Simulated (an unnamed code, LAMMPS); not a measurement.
# Glassy 29TiO2-71Al2O3 (mol %) (137 atoms): a short ab initio trajectory

Wanted: a short trajectory of glassy 29TiO2-71Al2O3 (mol %) (137 atoms) with its pair distributions.

Calculated with the unnamed code; Kohn-Sham DFT, PBE, PAW (set soft_2), plane waves.

**1. The starting structure**

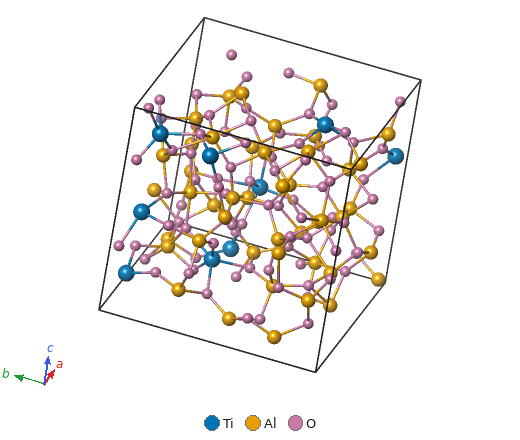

The starting structure, seen from a free direction (titanium blue, aluminium orange, oxygen pink). Bonds to atoms that aren't drawn are left out. Some periodic images of atoms are drawn too.

The cell holds 137 atoms: 9 Ti, 44 Al and 84 O. Its edges and angles: a = 11.331 Å, b = 11.331 Å, c = 11.331 Å, α = 90.0°, β = 90.0°, γ = 90.0°. 137 atoms (9 Ti, 44 Al, 84 O) placed at random at 3.12 g/cm³, melted at 4000 K for 10 ps at fixed volume with the Morse and Coulomb pair potential with partial charges (Pedone, Malavasi, Menziani, Cormack and Segre, J. Phys. Chem. B 110, 11780 (2006)). Quenched from 4000 K to 300 K at 100 K/ps and fixed volume, held 10 ps at zero pressure.

Before any run, some limits are plain. The quench rate of 100 K/ps is orders of magnitude faster than experiment, which tends to freeze in extra defects. The network of bonds at the start is that of the classical potential that made the cell. Sampling is at Γ alone, for a cell whose shortest periodic width is 11 Å.

**2. How the cell was made**

A classical potential supplies the starting structure, since it reaches far longer times than DFT.

This step: classical MD, Morse and Coulomb pair potential with partial charges (Pedone, Malavasi, Menziani, Cormack and Segre, J. Phys. Chem. B 110, 11780 (2006)) (LAMMPS 22 Jul 2025 - Update 4).

Contents of in.lmp:

```
# melt-quench of Ti9Al44O84
units metal
atom_style charge
boundary p p p
region box block 0 11.6433 0 11.6433 0 11.6433
create_box 3 box
mass 1 47.8670   # Ti
mass 2 26.9815   # Al
mass 3 15.9990   # O
create_atoms 1 random 9 154481 NULL overlap 1.5 maxtry 2000
create_atoms 2 random 44 154488 NULL overlap 1.5 maxtry 2000
create_atoms 3 random 84 154495 NULL overlap 1.5 maxtry 2000
pair_style hybrid/overlay pedone 5.5 coul/long 8.0
pair_coeff * * coul/long
pair_coeff 1 3 pedone 0.024235 2.254703 2.708943 1   # Ti-O
pair_coeff 2 3 pedone 0.361581 1.900442 2.164818 0.9   # Al-O
pair_coeff 3 3 pedone 0.042395 1.379316 3.618701 22   # O-O
set type 1 charge 2.4
set type 2 charge 1.8
set type 3 charge -1.2
kspace_style pppm 1.0e-4
neigh_modify delay 0 every 1 check yes
thermo_style custom step time temp pe press density
thermo_modify norm yes
timestep 0.002
thermo 100
min_style cg
minimize 1e-4 1e-4 200 2000
reset_timestep 0
velocity all create 4000 154482 mom yes dist gaussian
fix lim all nve/limit 0.05
fix lan all langevin 4000 4000 0.2 154483 zero yes
thermo 500
run 1000 post no
# [... 7 lines left out ...]
fix md all nvt temp 4000 300 0.2
run 18500 post no
unfix md
thermo 1666
fix md all npt temp 300 300 0.2 iso 0 0 2
run 5000 post no
unfix md
write_dump all custom glass.dump id type xs ys zs modify sort id
```

The run is started by

```
$ lmp -in in.lmp -log none -nocite
```

Numbers of over 12 decimals in the logs are rounded to 6 here.

The log of the run:

```text
LAMMPS (22 Jul 2025 - Update 4)
Created orthogonal box = (0 0 0) to (11.6433 11.6433 11.6433)
Created 9 atoms
Created 44 atoms
Created 84 atoms
PPPM initialization ...
  G vector (1/distance) = 0.37625648
  grid = 12 12 12
  estimated relative force accuracy = 7.859375e-05
   Step          Time           Temp          PotEng         Press         Density
         0   0              0             -2.6549294      907082.73      3.1159603
        77   0.154          0             -13.812769     -26995.457      3.1159603
77 steps with 137 atoms
Minimization stats:
  Stopping criterion = energy tolerance
[... 17 lines left out ...]
[... 1 line left out ...]
5000 steps with 137 atoms
   Step          Time           Temp          PotEng         Press         Density
[... 12 lines left out ...]
18500 steps with 137 atoms
   Step          Time           Temp          PotEng         Press         Density
[... 1 line left out ...]
     24990   49.98          267.14832     -13.916418     -3923.3621      3.3743086
     26656   53.312         317.49036     -13.918893     -10065.832      3.3859321
     28322   56.644         307.87116     -13.915791      598.05057      3.39406
     29500   59             267.85404     -13.912858     -8927.0884      3.3811084
5000 steps with 137 atoms
```

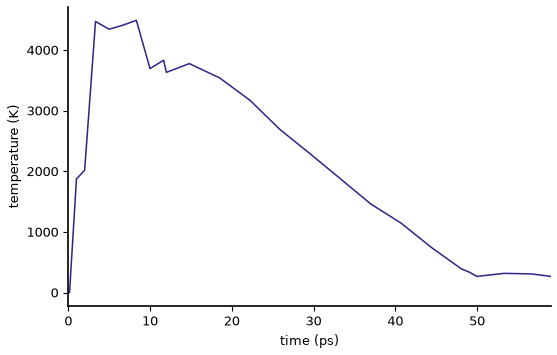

Temperature, plotted against time.

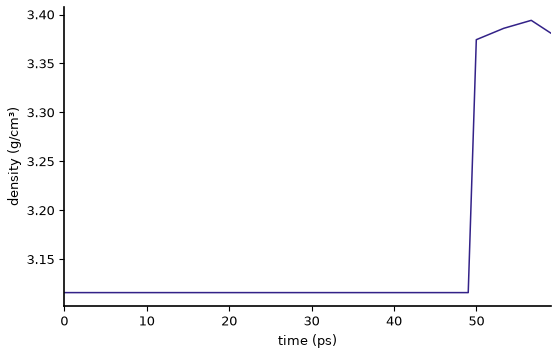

Density, plotted against time.

**3. Dynamics at 900 K**

A Langevin thermostat couples each atom to a heat bath, at the price of damped dynamics. The time step is 1.0 fs.

Contents of input.yaml:

```yaml
crystal:
  lattice:
    - [11.33062, 0.0, 0.0]
    - [0.0, 11.33062, 0.0]
    - [0.0, 0.0, 11.33062]
  atoms:
    - { symbol: Ti, position: [0.17107, 0.92915, 0.43017] }
    - { symbol: Ti, position: [0.82775, 0.66398, 0.03983] }
    - { symbol: Ti, position: [0.37312, 0.63028, 0.19924] }
    - { symbol: Ti, position: [0.22631, 0.96191, 0.09328] }
    - { symbol: Ti, position: [0.12655, 0.8974, 0.84465] }
    - { symbol: Ti, position: [0.9439, 0.03881, 0.63696] }
    - { symbol: Ti, position: [0.56061, 0.28162, 0.88627] }
    - { symbol: Ti, position: [0.89269, 0.59922, 0.33359] }
    - { symbol: Ti, position: [0.01922, 0.63494, 0.86387] }
    - { symbol: Al, position: [0.56906, 0.56757, 0.43521] }
    - { symbol: Al, position: [0.28665, 0.33543, 0.42642] }
    - { symbol: Al, position: [0.70373, 0.91852, 0.0632] }
    - { symbol: Al, position: [0.4903, 0.11952, 0.51142] }
    - { symbol: Al, position: [0.20627, 0.13998, 0.61403] }
    - { symbol: Al, position: [0.91982, 0.01371, 0.04707] }
    - { symbol: Al, position: [0.10907, 0.11348, 0.2705] }
    - { symbol: Al, position: [0.36267, 0.04883, 0.85192] }
    - { symbol: Al, position: [0.68814, 0.73842, 0.29301] }
    - { symbol: Al, position: [0.17645, 0.46291, 0.04394] }
    - { symbol: Al, position: [0.93803, 0.32588, 0.2276] }
    - { symbol: Al, position: [0.79762, 0.1637, 0.40465] }
    - { symbol: Al, position: [0.56541, 0.30409, 0.3449] }
    - { symbol: Al, position: [0.89397, 0.91357, 0.31602] }
    - { symbol: Al, position: [0.08513, 0.22915, 0.06598] }
    - { symbol: Al, position: [0.37694, 0.10039, 0.29136] }
    - { symbol: Al, position: [0.71637, 0.25615, 0.14495] }
    - { symbol: Al, position: [0.31535, 0.57345, 0.54368] }
    - { symbol: Al, position: [0.4712, 0.8581, 0.14853] }
    - { symbol: Al, position: [0.1104, 0.6922, 0.14591] }
    - { symbol: Al, position: [0.51173, 0.10875, 0.07073] }
    - { symbol: Al, position: [0.83106, 0.39671, 0.92526] }
    - { symbol: Al, position: [0.7524, 0.76921, 0.791] }
    [... 99 atom lines left out ...]
    - { symbol: O, position: [0.37905, 0.56803, 0.89798] }
    - { symbol: O, position: [0.81356, 0.07117, 0.72134] }
    - { symbol: O, position: [0.779, 0.01573, 0.34959] }
    - { symbol: O, position: [0.42615, 0.24229, 0.40026] }
    - { symbol: O, position: [0.62937, 0.82757, 0.41755] }
    - { symbol: O, position: [0.61568, 0.23868, 0.02465] }
kpoints:
  mp_grid: { grid: [1, 1, 1] }
hamiltonian:
  xc: pbe
scf:
  occupations: { method: fermi_dirac, width: 0.078 }
output:
  forces: true
md:
  timestep: 1.0
  n_steps: 122
  ensemble: nvt_langevin
  temperature: 900
  initial_velocities: maxwell_boltzmann
  seed: 505
```

The run is started by

```
$ dft run input.yaml --threads 4 --pin off --max-ram 8192MiB --backend cpu --events-out ev --progress --plain --runs-dir out
```

The log of the run:

```text
Warning: md: disabling space-group detection — thermal motion breaks the input geometry's symmetry, so no spatial operation reduces the k-mesh or symmetrises the density; time reversal is kept, so that k and −k are solved as one point where they differ and the mesh holds both, and exact exchange and, on two spinor components, a DFT+U term hold to it where the run has them: [...]
Engine: dft, aarch64-unknown-linux-gnu
Pseudopotentials: kind: paw
Pseudopotential: Ti, paw, valence charge 12, recommended cutoff 420 eV (normal), Ti.paw
Pseudopotential: Al, paw, valence charge 3, recommended cutoff 420 eV (normal), Al.paw
Pseudopotential: O, paw, valence charge 6, recommended cutoff 420 eV (normal), O.paw
[... 5 lines on functional and potentials left out ...]
Crystal: 137 atoms, lattice volume = 1454.658 Å³
Basis set: ecut = 420 eV, 28425 PW (Γ), exchange–correlation on 160×160×160 points (8 copies of the dense FFT grid, shifted against one another)
Bands: 509, of which v1, the nominal top of the filled ones, is band 372 counted from 1 (371 counted from 0)
Symmetry: 1 space group operations
k-points: 1
[... 7 lines on functional and potentials left out ...]
Initial density: superposition of atomic densities (neutral atoms: chi_scale 0, normalization atom), corrected by the library's trained network
Initial wavefunctions: pseudopotential atomic-orbital guess
Functional: x = pbe(κ = 0.804, μ = 0.219515), c = pbe(β = 0.066725)
SCF iter   1: F=—  HF=-93981.294636 eV  |F-HF|=—  |Δ(HF+E_count)|=         —  Δρ=3.83e-3  dr2=2.31e-1  ethr=1.77e-3  ⟨swp⟩=5.0  Hψ=2038  notcnv=0  defer=95
preconditioner: auto → Resta (q_TF=auto, 2.440 Å⁻¹)  ε∞=4.3  [insulator: Δε(μ)=2.472 eV  Ē_g=13.927 eV  σ=0.078 eV  W_gap=1.00  n_scr=364 (ndim 8)  ℏωp=25.2 eV  f_vac=0.033  D(μ)=0.00/eV (n_scr^D=0)  ε∞_Penn≈4.3]
SCF iter   2: F=—  HF=-93981.265397 eV  |F-HF|=—  |Δ(HF+E_count)|=   2.92e-2  Δρ=2.00e-3  dr2=4.86e-2  ethr=3.11e-5  ⟨swp⟩=2.0  Hψ=962  notcnv=0  defer=103
SCF iter   3: F=—  HF=-93981.266243 eV  |F-HF|=—  |Δ(HF+E_count)|=   8.46e-4  Δρ=1.05e-3  dr2=2.07e-2  ethr=6.53e-6  ⟨swp⟩=2.0  Hψ=776  notcnv=0  defer=103
SCF iter   4: F=—  HF=-93981.265937 eV  |F-HF|=—  |Δ(HF+E_count)|=   3.06e-4  Δρ=5.91e-4  dr2=6.57e-3  ethr=2.78e-6  ⟨swp⟩=2.0  Hψ=763  notcnv=0  defer=103
SCF iter   5: F=—  HF=-93981.264993 eV  |F-HF|=—  |Δ(HF+E_count)|=   9.43e-4  Δρ=1.96e-4  dr2=5.66e-4  ethr=8.83e-7  ⟨swp⟩=2.0  Hψ=763  notcnv=0  defer=103
SCF iter   6: F=—  HF=-93981.265105 eV  |F-HF|=—  |Δ(HF+E_count)|=   1.12e-4  Δρ=9.83e-5  dr2=1.41e-4  ethr=7.60e-8  ⟨swp⟩=2.0  Hψ=762  notcnv=0  defer=103
SCF iter   7: F=—  HF=-93981.265071 eV  |F-HF|=—  |Δ(HF+E_count)|=   3.37e-5  Δρ=4.26e-5  dr2=2.85e-5  ethr=1.89e-8  ⟨swp⟩=2.0  Hψ=756  notcnv=0  defer=103
SCF iter   8: F=—  HF=-93981.263028 eV  |F-HF|=—  |Δ(HF+E_count)|=   2.04e-3  Δρ=2.00e-5  dr2=6.26e-6  ethr=3.83e-9  ⟨swp⟩=2.0  Hψ=872  notcnv=0  defer=101
SCF iter   9: F=—  HF=-93981.263031 eV  |F-HF|=—  |Δ(HF+E_count)|=   2.82e-6  Δρ=1.01e-5  dr2=1.63e-6  ethr=8.41e-10  ⟨swp⟩=2.0  Hψ=764  notcnv=0  defer=101
SCF iter  10: F=—  HF=-93981.263032 eV  |F-HF|=—  |Δ(HF+E_count)|=   7.44e-7  Δρ=5.03e-6  dr2=4.38e-7  ethr=2.19e-10  ⟨swp⟩=2.0  Hψ=762  notcnv=0  defer=101
SCF iter  11: F=-93981.263032 eV  HF=-93981.263032 eV  |F-HF|=2.45e-8  |Δ(HF+E_count)|=   1.99e-7  Δρ=1.95e-6  dr2=5.83e-8  ethr=1.34e-11  ⟨swp⟩=2.0  Hψ=1621  notcnv=0
SCF 1 converged in 11 iterations: F = -93981.263032 eV  dr2 = 5.83e-8
  greatest PAW one-centre occupation: 0.999 electrons in one spin orbital (limit 2), on the Ti atom at site 5 (counted from 0), in its partial waves of l = 0
md step     0: t =     0.00 fs  T =   893.4 K  F+E_penalty+E_count = -93981.26303195 eV  E_kin = 15.821424 eV  (11 SCF iters)
[... from here on, the SCF cycles and remarks between the steps are left out ...]
md step     1: t =     1.00 fs  T =   890.1 K  F+E_penalty+E_count = -93981.24208220 eV  E_kin = 15.763099 eV  (10 SCF iters)
md step     2: t =     2.00 fs  T =   872.0 K  F+E_penalty+E_count = -93981.10579290 eV  E_kin = 15.442441 eV  (10 SCF iters)
md step     3: t =     3.00 fs  T =   870.4 K  F+E_penalty+E_count = -93980.88820529 eV  E_kin = 15.413881 eV  (10 SCF iters)
md step     4: t =     4.00 fs  T =   862.8 K  F+E_penalty+E_count = -93980.58978908 eV  E_kin = 15.279109 eV  (10 SCF iters)
md step     5: t =     5.00 fs  T =   836.4 K  F+E_penalty+E_count = -93980.22107766 eV  E_kin = 14.810935 eV  (7 SCF iters)
md step     6: t =     6.00 fs  T =   809.7 K  F+E_penalty+E_count = -93979.80495117 eV  E_kin = 14.337829 eV  (7 SCF iters)
md step     7: t =     7.00 fs  T =   783.4 K  F+E_penalty+E_count = -93979.37585226 eV  E_kin = 13.873269 eV  (8 SCF iters)
md step     8: t =     8.00 fs  T =   772.0 K  F+E_penalty+E_count = -93978.94301267 eV  E_kin = 13.670496 eV  (8 SCF iters)
md step     9: t =     9.00 fs  T =   765.7 K  F+E_penalty+E_count = -93978.51094831 eV  E_kin = 13.559192 eV  (8 SCF iters)
md step    10: t =    10.00 fs  T =   747.9 K  F+E_penalty+E_count = -93978.11660108 eV  E_kin = 13.243902 eV  (10 SCF iters)
md step    11: t =    11.00 fs  T =   738.4 K  F+E_penalty+E_count = -93977.79457428 eV  E_kin = 13.075545 eV  (7 SCF iters)
md step    12: t =    12.00 fs  T =   728.2 K  F+E_penalty+E_count = -93977.52872545 eV  E_kin = 12.894744 eV  (7 SCF iters)
md step    13: t =    13.00 fs  T =   710.0 K  F+E_penalty+E_count = -93977.31503288 eV  E_kin = 12.573502 eV  (8 SCF iters)
md step    14: t =    14.00 fs  T =   723.0 K  F+E_penalty+E_count = -93977.18343579 eV  E_kin = 12.802869 eV  (8 SCF iters)
md step    15: t =    15.00 fs  T =   715.2 K  F+E_penalty+E_count = -93977.12736672 eV  E_kin = 12.666011 eV  (8 SCF iters)
md step    16: t =    16.00 fs  T =   723.8 K  F+E_penalty+E_count = -93977.11213860 eV  E_kin = 12.817214 eV  (8 SCF iters)
md step    17: t =    17.00 fs  T =   719.7 K  F+E_penalty+E_count = -93977.13251564 eV  E_kin = 12.745225 eV  (8 SCF iters)
md step    18: t =    18.00 fs  T =   738.1 K  F+E_penalty+E_count = -93977.18372087 eV  E_kin = 13.071227 eV  (8 SCF iters)
md step    19: t =    19.00 fs  T =   732.5 K  F+E_penalty+E_count = -93977.23063294 eV  E_kin = 12.970894 eV  (8 SCF iters)
md step    20: t =    20.00 fs  T =   752.5 K  F+E_penalty+E_count = -93977.27883971 eV  E_kin = 13.325788 eV  (10 SCF iters)
md step    21: t =    21.00 fs  T =   755.0 K  F+E_penalty+E_count = -93977.33619589 eV  E_kin = 13.370561 eV  (8 SCF iters)
md step    22: t =    22.00 fs  T =   754.1 K  F+E_penalty+E_count = -93977.38847316 eV  E_kin = 13.354328 eV  (7 SCF iters)
md step    23: t =    23.00 fs  T =   755.9 K  F+E_penalty+E_count = -93977.42326542 eV  E_kin = 13.386759 eV  (8 SCF iters)
[...]
md step   115: t =   115.00 fs  T =   842.7 K  F+E_penalty+E_count = -93974.56227197 eV  E_kin = 14.923487 eV  (8 SCF iters)
md step   116: t =   116.00 fs  T =   834.0 K  F+E_penalty+E_count = -93974.65579320 eV  E_kin = 14.769419 eV  (8 SCF iters)
md step   117: t =   117.00 fs  T =   840.6 K  F+E_penalty+E_count = -93974.76636268 eV  E_kin = 14.885908 eV  (8 SCF iters)
md step   118: t =   118.00 fs  T =   841.7 K  F+E_penalty+E_count = -93974.87725881 eV  E_kin = 14.904480 eV  (8 SCF iters)
md step   119: t =   119.00 fs  T =   866.1 K  F+E_penalty+E_count = -93974.99836302 eV  E_kin = 15.336815 eV  (8 SCF iters)
md step   120: t =   120.00 fs  T =   882.0 K  F+E_penalty+E_count = -93975.12007763 eV  E_kin = 15.619775 eV  (11 SCF iters)
md step   121: t =   121.00 fs  T =   897.2 K  F+E_penalty+E_count = -93975.21902951 eV  E_kin = 15.888912 eV  (7 SCF iters)
md step   122: t =   122.00 fs  T =   906.4 K  F+E_penalty+E_count = -93975.30990724 eV  E_kin = 16.050684 eV  (11 SCF iters)
SCF converged after 11 iterations
Free energy (F): -93975.309907 eV
Harris-Foulkes:  -93975.309907 eV  (|F-HF|=2.02e-8)
Internal energy: -93975.309628 eV  (E = F + TS)
E sigma→0 (E₀):  -93975.309767 eV
Entropy (-TS):   -0.000280 eV (-0.002 meV/atom)
Fermi energy:    7.841978 eV
--- Per-component energies (eV) ---
  E_band       = -2605.217683
  E_kinetic    = 18541.519545
  E_local      = -46302.251674  (includes V_loc(G=0)·N_el)
  E_nonlocal   = 4488.154111
  E_hartree    = 17902.168092
  E_xc         = -8925.903158
  E_vxc        = -10416.109672  (∫ρ·V_xc dr)
  E_paw        = -43298.198793  (= ΣΔE_a)
  E_vpaw       = -4721.076759  (= ΣTr[D̂ρ^β])
  E_aug_tail   = 0.211496  (compensation charges beyond the density's cutoff)
  E_ewald      = -36381.009246
  E_smearing   = -0.000280  (= −TS)
  E_closure    = -0.000000  (closes the sum)
  Σ components = -93975.309907   (vs F -93975.309907, Δ=0.00e0)
--- Forces (eV/Å), atoms counted from 1 ---
  atom   1  Ti    -0.47985543    -0.09011155     1.33892214
  atom   2  Ti    -1.00681928     0.79285921     2.08916152
  atom   3  Ti    -0.86015880     1.12701591    -1.02131015
  atom   4  Ti    -0.37742479    -2.98738730     0.14861697
  atom   5  Ti    -0.70587262     1.62869002     0.91396536
  atom   6  Ti     0.89499429     0.84616122    -0.44676597
  atom   7  Ti     3.17156940    -0.57018271     1.36626913
  atom   8  Ti    -1.53837259     0.23251032     1.69081752
  atom   9  Ti    -0.48692706    -1.44423399     0.46915437
  atom  10  Al     0.75559579     3.80251991     0.51144051
  atom  11  Al     0.28112765    -2.31604646    -1.82464156
  atom  12  Al     0.90040843     0.02449293     0.43007141
  atom  13  Al    -0.31885132     0.71846357     0.63108186
  atom  14  Al    -2.55289856    -0.36234938    -0.92302632
[...]
atom 136  O      1.62218977    -1.00274774     0.44137512
  atom 137  O     -0.03158077    -0.15718519    -0.56586457
  max |Σ_I F_I| component: 7.35e-5 eV/Å
--- MD trajectory: 122 steps, t = 0.0 → 122.0 fs ---
  final state: T = 906.4 K   F+E_penalty+E_count = -93975.30990724 eV   E_kin = 16.050684 eV
```

Elapsed: 32 min, on 4 threads of Arm Neoverse V2, shared host; peak memory 2.4 GiB.

The program notes that it switched symmetry off.

Rows from the run:

```
time (fs)  T (K)  potential (meV/atom)
      0.0    893                   0.0
      8.0    772                  16.9
     16.0    724                  30.3
     24.0    756                  28.0
     33.0    794                  28.7
     41.0    711                  34.5
     49.0    703                  38.9
     57.0    856                  23.7
     65.0    864                  25.5
     73.0    802                  32.3
     81.0    854                  34.5
     89.0    856                  35.3
     98.0    787                  43.9
    106.0    764                  52.4
    114.0    829                  49.3
    122.0    906                  43.5
```

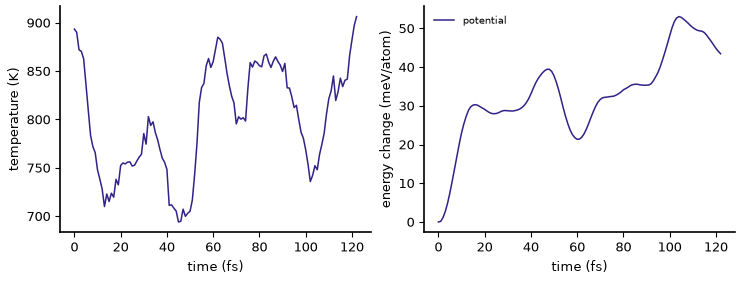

Temperature and energies against time.

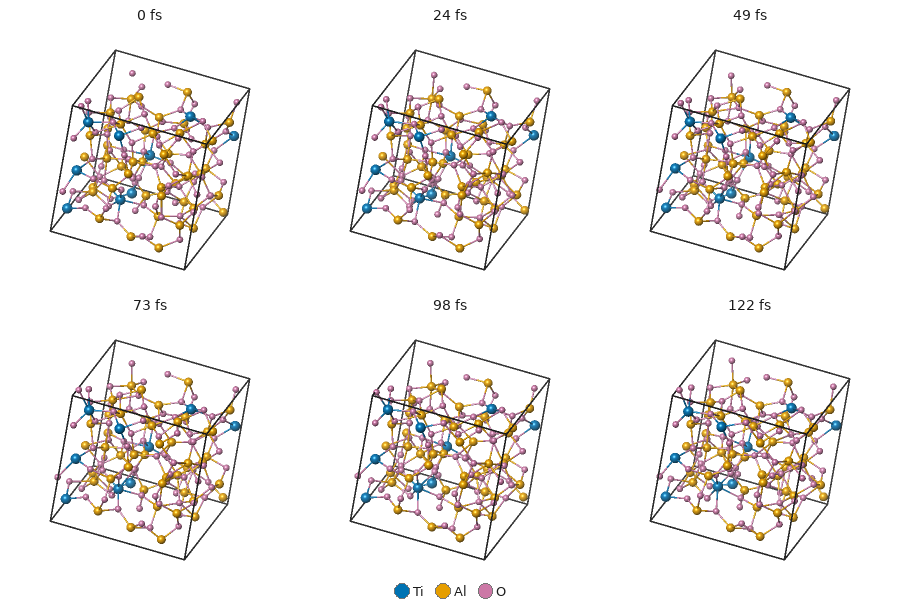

6 frames of the run. Bonds to atoms that aren't drawn are left out.

Mean square displacement from the first frame to the last: Ti 0.044 Å², Al 0.098 Å², O 0.14 Å².

The mean square displacement by time lag:

```
time lag (fs)  Al (Å²)   O (Å²)  Ti (Å²)
          1.0   7.2e-5   1.3e-4   3.2e-5
          3.0   6.4e-4  0.00113   2.8e-4
          8.0  0.00429  0.00754  0.00190
         11.0  0.00771   0.0135  0.00343
         16.0   0.0146   0.0252  0.00665
         18.0   0.0176   0.0301  0.00811
         21.0   0.0221   0.0374   0.0104
         26.0   0.0294   0.0487   0.0143
         28.0   0.0321   0.0528   0.0158
         33.0   0.0385   0.0619   0.0194
         36.0   0.0419   0.0668   0.0212
         41.0   0.0470   0.0743   0.0238
         43.0   0.0489   0.0772   0.0246
         46.0   0.0517   0.0814   0.0257
         51.0   0.0562   0.0884   0.0270
         53.0   0.0580   0.0911   0.0275
         58.0   0.0622   0.0978   0.0283
         61.0   0.0647    0.102   0.0288
```

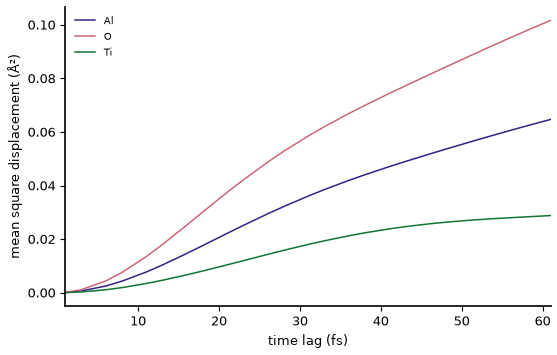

Mean square displacement against time lag.

Over the second half of 122 fs the temperature averages 830 K with swings of 40 K r.m.s. From first frame to last O has the largest mean square displacement, 0.14 Å² at the end; the farthest move is 0.79 Å. The count of bonds goes from 249 in the first frame to 259 in the last, by one set of cutoffs: 2 pairs passed out of them and 12 came within. The run spans 0.12 ps, too short for its means to be equilibrium values.

[end of part 1 of 2]

[Logs are printed without paths, hosts, clocks, repeated set-up lines and the standing remarks that a program may print on its own settings, such as how far it seeks lower states.]

[Hosts, paths, dates, database ids (printed as entryN), source tags and the programs' standing remarks are cut or masked in the printed files.]
